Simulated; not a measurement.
**LiCo: density, localisation and related maps**

Input

```
crystal:
  lattice:
    - [1.2584541651, -2.0946151908, 0.0]
    - [1.2584541651, 2.0946151908, 0.0]
    - [0.0, 0.0, 4.413209307]
  atoms:
    - { symbol: Li, position: [0.0, 0.0, 0.0] }
    - { symbol: Co, position: [0.5, 0.5, 0.5], spin: 1.68 }
basis:
  ecutwfc: 420
kpoints:
  mp_grid: { grid: [26, 26, 12] }
hamiltonian:
  xc: pbe
scf:
  occupations: { method: gaussian, width: 0.1 }
output:
  forces: true
  stress: true
  eigenvalues: true
  populations: true
  write_density: true
  write_potential: true
  elf: true
  volumetric_format: npy
magnetization:
  spin_polarized: true
relax:
  adjacent_minimum: "off"
  f_tol: 0.01
  max_steps: 80
  cell: { stress_tol: 0.05 }
```

Launched as:

```sh
dft run input.yaml --threads 1 --pin off --max-ram 2560MiB --backend cpu --events-out ev --progress --plain --runs-dir out
```

Below, planes, directions and counts refer to the conventional cell (a = 2.53 Å, b = 4.17 Å, c = 4.40 Å, α = 90.00°, β = 90.00°, γ = 90.00°).

The fields are those of the run's last geometry, not of the input's.

Space group Cmmm; a structure generated by program, which may or may not match a known phase; spin-polarised.

Level of theory: DFT PBE, scalar-relativistic, plane waves, PAW.

Core electrons are frozen (PAW), and the valence fields are smoothed inside the atomic spheres.

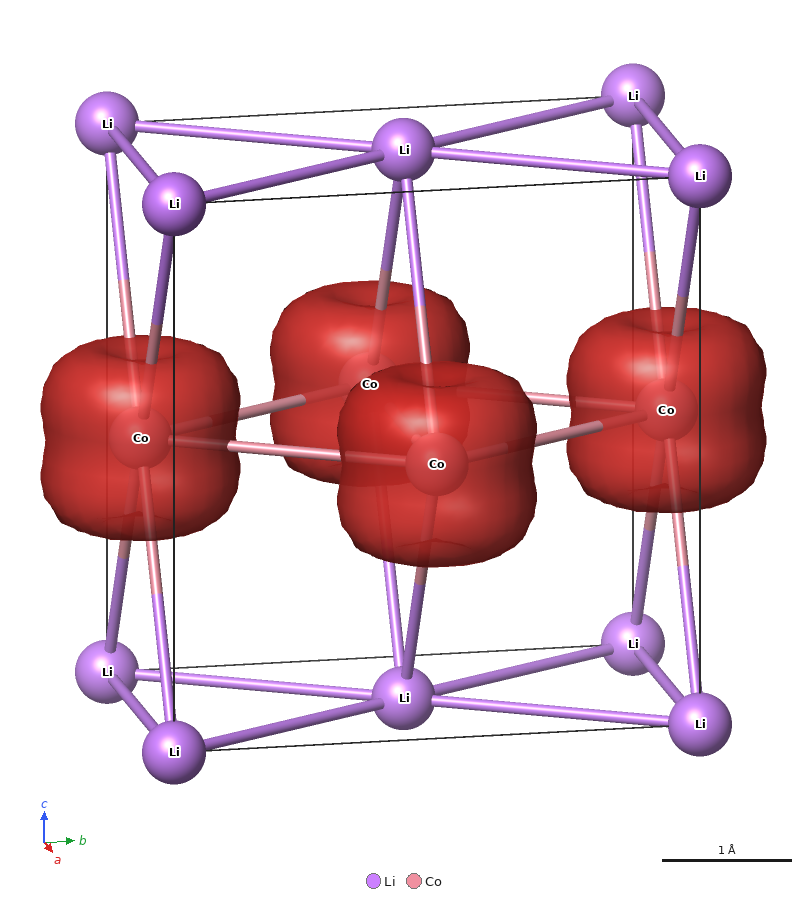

Figure 1. Isosurfaces of the spin density (up minus down) at +0.1 (red) and −0.1 e/Å³ (blue), seen slightly off an axis. Sticks mark near contacts.

> Where is the spin, and how is it ordered?

The spin density sits on Co: +1.5 μB (×2) in one cell of 4 atoms, with smaller moments on other sites: Li (up to −0.05 μB): parallel moments, as they must be, since the calculation's own cell holds one magnetic site. The cell of the calculation (2 atoms) carries 1.3 μB of net spin moment. Only one sign reaches the isovalue.

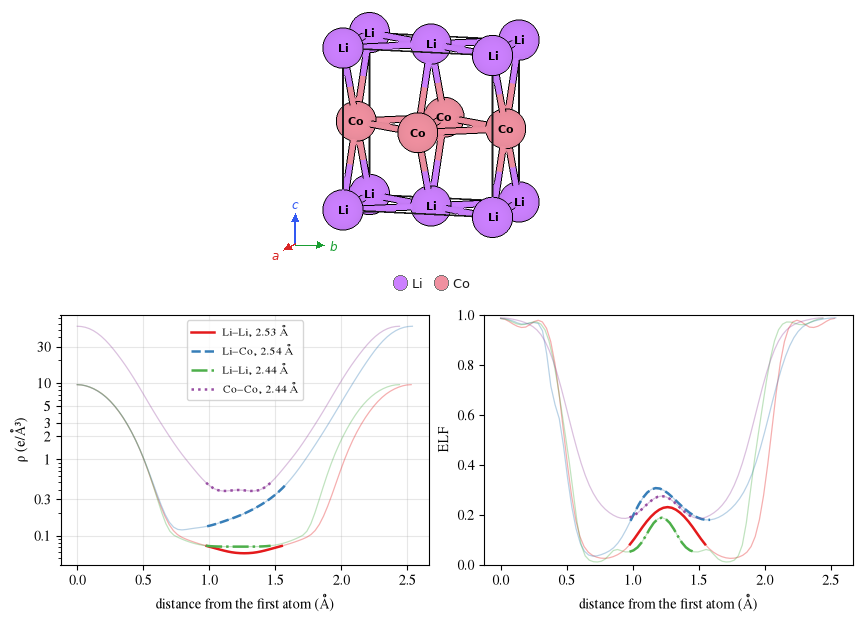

Figure 2. Valence electron density and ELF along straight lines between neighbouring atoms. Thin, pale parts lie inside the atomic spheres. The structure is drawn too.

> Compare the contacts.

Li–Li (2.53 Å): ρ is about 0.06 e/Å³ halfway; the ELF is about 0.25 at the midpoint; no localised pair shows between them.
Li–Co (2.54 Å): ρ at the midpoint is about 0.2 e/Å³; the ELF is about 0.30 at the midpoint; no shared electron pair shows on this line.
Li–Li (2.44 Å): ρ is about 0.07 e/Å³ halfway; the ELF is about 0.20 at the midpoint: no shared electron pair shows on this line.
Co–Co (2.44 Å): ρ at the midpoint is about 0.4 e/Å³; the ELF is about 0.25 at the midpoint; no shared electron pair shows on this line.

> Does the calculation make it a metal, or give it a gap?

It is metallic or semimetallic at this level of theory: no gap opens.

Time and hardware: the PBE cell relaxation behind this (2 atoms in its input) took 4.3 min of wall time on one thread of AMD EPYC 7B13 (Zen 3), with a peak memory of 1.1 GiB. The host was shared with other jobs. The program was a development build.
